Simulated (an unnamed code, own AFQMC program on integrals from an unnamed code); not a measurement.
# WSiH2 (septet): quantum Monte Carlo beside coupled cluster at distance W1–Si2 = 2.515 Å, def2-SVP

How near does AFQMC come to the top of the ladder for WSiH2 (septet)?

Method: def2-SVP, frozen cores; program: unnamed code, Gaussian basis, and an in-house AFQMC program on its integrals; all values are calculated.

The runs, in order: PBE (unrestricted); CCSD(T) on UHF; r2SCAN (unrestricted); PBE0 (unrestricted); B3LYP (unrestricted); CCSDT(Q) on UHF; wB97M-V (unrestricted); B2PLYP (unrestricted); Phaseless AFQMC, CISD trial on UHF; Phaseless AFQMC, single-determinant trial on UHF.

1 further run of the same task is left out (it didn't finish).

### 1 The system

The geometry derives from a PBE0/def2-TZVP stationary point (not a proven minimum). One bond is set to the value named and the two fragments are kept rigid. No spin-orbit coupling is included. Elements past krypton take def2 core potentials.

4 atoms, charge 0, spin multiplicity 7.

Atoms are counted from 1 here; the program's logs count them from 0.

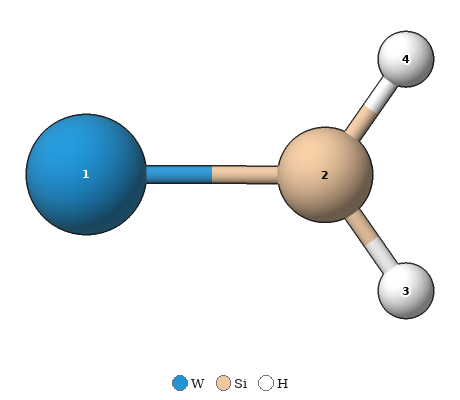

The structure; tungsten blue, silicon light orange, hydrogen white; atoms are numbered from 1 in the order of the file.

Coordinates:

```xyz
4

W     0.00000    0.00000    0.36187
Si    0.00000    0.00000   -2.15313
H     0.00000   -1.22300   -3.00309
H     0.00000    1.22300   -3.00309
```

### 2 PBE (unrestricted)

in.yaml reads:

```yaml
crystal:
  periodic: [false, false, false]
  atoms:
    - {symbol: W, position_ang: [0.000000, 0.000000, 0.361868]}
    - {symbol: Si, position_ang: [0.000000, 0.000000, -2.153135]}
    - {symbol: H, position_ang: [0.000000, -1.223003, -3.003086]}
    - {symbol: H, position_ang: [0.000000, 1.223003, -3.003086]}
basis:
  gaussian: {orbitals: def2-SVP}
magnetization: {spin_polarized: true, initial_magnetization: 6}
hamiltonian: {xc: {name: PBE}}
output: {orbitals: {seedname: orbitals}}
```

Launch:

```bash
dft run in.yaml --threads 1 --pin off --events-out ev --progress --plain --max-ram 8192MiB --backend cpu
```

Standard output:

```text
Functional definition: PBE
  name "PBE"
  cite "Perdew, Burke & Ernzerhof, Phys. Rev. Lett. 77, 3865 (1996) doi:10.1103/PhysRevLett.77.3865"
  parent pbe
  parameter kappa = 0.804
  parameter beta = 0.06672455060314922
  exchange = pbe_x(kappa = kappa, mu = beta*pi^2/3)
  correlation = pbe_c(beta = beta)
619 factors; their error is unknown
mean field evaluation 1: about -9723.0406 eV, gradient 1.5e1 eV
mean field evaluation 2: about -9720.0486 eV, gradient 2.5e1 eV
mean field evaluation 4: about -9724.8835 eV, gradient 3.0e0 eV
mean field evaluation 8: about -9724.9050 eV, gradient 1.0e-1 eV
mean field evaluation 16: about -9724.9051 eV, gradient 2.1e-5 eV
mean field evaluation 32: about -9724.6622 eV, gradient 1.3e0 eV
mean field -9724.90508168 eV, -357.3836699744 hartree, gradient 6.6e-6 eV, S^2 12.014401; 4 other end points of the search recorded, 0 dependent functions left out
reference -9724.90512181 eV, -357.3836714491 hartree; 18, 12 occupied and 42, 48 virtual orbitals, 619 factors
Total energy: -9724.90512181 eV, -357.3836714491 hartree
```

Wall time 3.5 s (1 thread of AMD EPYC 7R13 (Zen 3), shared host); peak memory 1.6 GiB.

From the report: ⟨S²⟩ of the determinant 12.014 (pure septet: 12.00).

### 3 CCSD(T) on UHF

Changes to in.yaml since step 2:

```diff
@@ -10,3 +10,2 @@
 magnetization: {spin_polarized: true, initial_magnetization: 6}
-hamiltonian: {xc: {name: PBE}}
-output: {orbitals: {seedname: orbitals}}
+correlation: {method: ccsd_t, electrons: outside_noble_gas, hamiltonian_folder: ham}
```

Launch:

```bash
dft run in.yaml --threads 1 --pin off --events-out ev --progress --plain --max-ram 24576MiB --backend cuda --devices 0, --max-vram 18GiB
```

Standard output (excerpt; [...] marks lines left out):

```text
Functional definition: HF
  name "HF"
  cite "Fock, Z. Phys. 61, 126 (1930) doi:10.1007/BF01340294"
  parent pbe
[...]
587 factors; integrals over basis functions are off by at most 1.2e-3 eV
[...]
mean field -9695.54887582 eV, -356.3048493071 hartree, gradient 8.8e-6 eV, S^2 12.027175; 15 other end points of the search recorded, 0 dependent functions left out
determinant -9695.54887582 eV, -356.3048493071 hartree, with singles and doubles -9700.70900058 eV, -356.4944803948 hartree
determinant -9695.02191956 eV, -356.2854840218 hartree, with singles and doubles -9700.17951563 eV, -356.4750221815 hartree
determinant -9694.05669764 eV, -356.2500127705 hartree, with singles and doubles -9698.86413196 eV, -356.4266827231 hartree
determinant -9693.96224211 eV, -356.2465415940 hartree, with singles and doubles -9698.79237699 eV, -356.4240457766 hartree
[...]
determinant -9692.14841573 eV, -356.1798847039 hartree, with singles and doubles -9697.03866586 eV, -356.3595980815 hartree
determinant -9692.14738671 eV, -356.1798468882 hartree, with singles and doubles -9697.04052271 eV, -356.3596663195 hartree
determinant -9695.54887582 eV, -356.3048493071 hartree, with singles and doubles -9700.71070918 eV, -356.4945431846 hartree
determinant -9695.02191956 eV, -356.2854840218 hartree, with singles and doubles -9700.18171758 eV, -356.4751031018 hartree
9 core orbitals not correlated: weight in the atoms' cores, before any rotation towards them, 0.999 or more for the frozen orbitals, at most 0.000 for the correlated occupied ones
reference -9695.54887582 eV, -356.3048493071 hartree; 9, 3 occupied and 42, 48 virtual orbitals, 587 factors
second order -4.32189393 eV of doubles, -0.00000000 eV of singles
cycle   1  -5.16183525 eV  change   -1.9e-6 eV  update   3.8e-6
perturbative correction -0.15616777 eV, -0.0057390595 hartree
Total energy: -9700.86687883 eV, -356.5002823133 hartree
```

Run time: 10 s. Hardware: 1 × NVIDIA H100 80GB HBM3 with 1 thread of AMD EPYC 7R13 (Zen 3), shared host; peak host memory 1.6 GiB.

From the report: ⟨S²⟩ of the determinant 12.027 (pure septet: 12.00); correlation -5.3180 eV; T1 0.022; largest double amplitude 0.04.

This run also writes the integrals to the folder ham.

### 4 r2SCAN (unrestricted)

Changes to in.yaml since step 3:

```diff
@@ -10,2 +10,2 @@
 magnetization: {spin_polarized: true, initial_magnetization: 6}
-correlation: {method: ccsd_t, electrons: outside_noble_gas, hamiltonian_folder: ham}
+hamiltonian: {xc: {name: r2SCAN}}
```

Launch:

```bash
dft run in.yaml --threads 1 --pin off --events-out ev --progress --plain --max-ram 8192MiB --backend cpu
```

Standard output:

```text
Functional definition: r2SCAN
  name "r2SCAN"
  cite "Furness, Kaplan, Ning, Perdew & Sun, J. Phys. Chem. Lett. 11, 8208 (2020) doi:10.1021/acs.jpclett.0c02405"
  cite "Furness, Kaplan, Ning, Perdew & Sun, J. Phys. Chem. Lett. 11, 9248 (2020) doi:10.1021/acs.jpclett.0c03077"
  parent r2scan
  parameter k0 = 0.174
  parameter k1 = 0.065
  parameter a1 = 4.9479
  exchange = r2scan_x(k0 = k0, k1 = k1, a1 = a1)
  correlation = r2scan_c
619 factors; their error is unknown
mean field evaluation 1: about -9727.1772 eV, gradient 1.4e1 eV
mean field evaluation 2: about -9727.1804 eV, gradient 1.6e1 eV
mean field evaluation 4: about -9728.6709 eV, gradient 1.2e0 eV
mean field evaluation 8: about -9728.6847 eV, gradient 2.8e-2 eV
mean field evaluation 16: about -9728.6355 eV, gradient 4.3e-5 eV
mean field evaluation 32: about -9728.0843 eV, gradient 6.2e-1 eV
mean field -9728.63553311 eV, -357.5207615356 hartree, gradient 2.0e-5 eV, S^2 12.026341; 4 other end points of the search recorded, 0 dependent functions left out
reference -9728.63555095 eV, -357.5207621913 hartree; 18, 12 occupied and 42, 48 virtual orbitals, 619 factors
Total energy: -9728.63555095 eV, -357.5207621913 hartree
```

It took 8.5 s on 1 thread of AMD EPYC 7R13 (Zen 3), shared host; peak memory 1.6 GiB.

From the report: ⟨S²⟩ of the determinant 12.026 (pure septet: 12.00).

### 5 PBE0 (unrestricted)

Changes to in.yaml since step 4:

```diff
@@ -10,2 +10,3 @@
 magnetization: {spin_polarized: true, initial_magnetization: 6}
-hamiltonian: {xc: {name: r2SCAN}}
+hamiltonian: {xc: {name: PBE0}}
+output: {orbitals: {seedname: orbitals}}
```

Launched as before.

Standard output:

```text
Functional definition: PBE0
  name "PBE0"
  cite "Adamo & Barone, J. Chem. Phys. 110, 6158 (1999) doi:10.1063/1.478522"
  cite "Perdew, Burke & Ernzerhof, Phys. Rev. Lett. 77, 3865 (1996) doi:10.1103/PhysRevLett.77.3865"
  parent pbe
  parameter a = 0.25
  parameter kappa = 0.804
  parameter beta = 0.06672455060314922
  exchange = (1 - a)*pbe_x(kappa = kappa, mu = beta*pi^2/3) + a*exact_x
  correlation = pbe_c(beta = beta)
587 factors; integrals over basis functions are off by at most 1.2e-3 eV
mean field evaluation 1: about -9723.6615 eV, gradient 1.1e1 eV
mean field evaluation 2: about -9723.9843 eV, gradient 1.0e1 eV
mean field evaluation 4: about -9724.5878 eV, gradient 6.8e-1 eV
mean field evaluation 8: about -9724.6253 eV, gradient 8.6e-2 eV
mean field evaluation 16: about -9724.6254 eV, gradient 8.9e-5 eV
mean field -9724.62540814 eV, -357.3733921613 hartree, gradient 2.8e-5 eV, S^2 12.016569; 1 other end points of the search recorded, 0 dependent functions left out
reference -9724.62543830 eV, -357.3733932698 hartree; 18, 12 occupied and 42, 48 virtual orbitals, 587 factors
Total energy: -9724.62543830 eV, -357.3733932698 hartree
```

Run time: 3 s. Hardware: 1 thread of AMD EPYC 7R13 (Zen 3), shared host; peak memory 1.6 GiB.

From the report: ⟨S²⟩ of the determinant 12.017 (pure septet: 12.00).

### 6 B3LYP (unrestricted)

Changes to in.yaml since step 5:

```diff
@@ -10,3 +10,2 @@
 magnetization: {spin_polarized: true, initial_magnetization: 6}
-hamiltonian: {xc: {name: PBE0}}
-output: {orbitals: {seedname: orbitals}}
+hamiltonian: {xc: {name: B3LYP}}
```

Launched as before.

Standard output (excerpt; [...] marks lines left out):

```text
Functional definition: B3LYP
  name "B3LYP"
  cite "Stephens, Devlin, Chabalowski & Frisch, J. Phys. Chem. 98, 11623 (1994) doi:10.1021/j100096a001"
  cite "Becke, Phys. Rev. A 38, 3098 (1988) doi:10.1103/PhysRevA.38.3098"
  cite "Lee, Yang & Parr, Phys. Rev. B 37, 785 (1988) doi:10.1103/PhysRevB.37.785"
  cite "Vosko, Wilk & Nusair, Can. J. Phys. 58, 1200 (1980) doi:10.1139/p80-159"
[...]
587 factors; integrals over basis functions are off by at most 1.2e-3 eV
[...]
mean field -9729.12287601 eV, -357.5386710571 hartree, gradient 2.1e-5 eV, S^2 12.008903; 4 other end points of the search recorded, 0 dependent functions left out
reference -9729.12308844 eV, -357.5386788638 hartree; 18, 12 occupied and 42, 48 virtual orbitals, 587 factors
Total energy: -9729.12308844 eV, -357.5386788638 hartree
```

Run time: 5 s. Hardware: 1 thread of AMD EPYC 7R13 (Zen 3), shared host; peak memory 1.6 GiB.

From the report: ⟨S²⟩ of the determinant 12.009 (pure septet: 12.00).

### 7 CCSDT(Q) on UHF

Changes to in.yaml since step 6:

```diff
@@ -10,2 +10,2 @@
 magnetization: {spin_polarized: true, initial_magnetization: 6}
-hamiltonian: {xc: {name: B3LYP}}
+correlation: {method: ccsdt_q, electrons: outside_noble_gas}
```

Launch:

```bash
dft run in.yaml --threads 1 --pin off --events-out ev --progress --plain --max-ram 24576MiB --backend cuda --devices 0, --max-vram 18GiB
```

Standard output (excerpt; [...] marks lines left out):

```text
Functional definition: HF
  name "HF"
  cite "Fock, Z. Phys. 61, 126 (1930) doi:10.1007/BF01340294"
  parent pbe
[...]
1040 factors; integrals over basis functions are off by at most 1.7e-7 eV
[...]
mean field -9695.54891437 eV, -356.3048507239 hartree, gradient 8.8e-6 eV, S^2 12.027175; 15 other end points of the search recorded, 0 dependent functions left out
determinant -9695.54891437 eV, -356.3048507239 hartree, with singles and doubles -9700.70900631 eV, -356.4944806050 hartree
determinant -9695.02196264 eV, -356.2854856051 hartree, with singles and doubles -9700.17952556 eV, -356.4750225466 hartree
determinant -9694.05674381 eV, -356.2500144674 hartree, with singles and doubles -9698.86415000 eV, -356.4266833863 hartree
determinant -9693.96228778 eV, -356.2465432724 hartree, with singles and doubles -9698.79239401 eV, -356.4240464024 hartree
[...]
determinant -9692.14745424 eV, -356.1798493697 hartree, with singles and doubles -9697.04056120 eV, -356.3596677341 hartree
determinant -9695.54891437 eV, -356.3048507239 hartree, with singles and doubles -9700.71071497 eV, -356.4945433973 hartree
determinant -9695.02196264 eV, -356.2854856051 hartree, with singles and doubles -9700.18172758 eV, -356.4751034693 hartree
9 core orbitals not correlated: weight in the atoms' cores, before any rotation towards them, 0.999 or more for the frozen orbitals, at most 0.000 for the correlated occupied ones
reference -9695.54891437 eV, -356.3048507239 hartree; 9, 3 occupied and 42, 48 virtual orbitals, 1040 factors
second order -4.32188647 eV of doubles, -0.00000000 eV of singles
cycle   1  -4.89731627 eV  change   -5.8e-1 eV  update   8.3e-2
[...]
cycle  23  -5.35218909 eV  change   -2.6e-7 eV  update   7.2e-7
perturbative correction -0.00925886 eV, -0.0003402567 hartree
Total energy: -9700.91036232 eV, -356.5018803020 hartree
```

Run time: 21 s. Hardware: 1 × NVIDIA H100 80GB HBM3 with 1 thread of AMD EPYC 7R13 (Zen 3), shared host; peak host memory 1.6 GiB.

From the report: ⟨S²⟩ of the determinant 12.027 (pure septet: 12.00); correlation -5.3614 eV; T1 0.024; largest double amplitude 0.06.

(Part 1 of 2 ends here.)
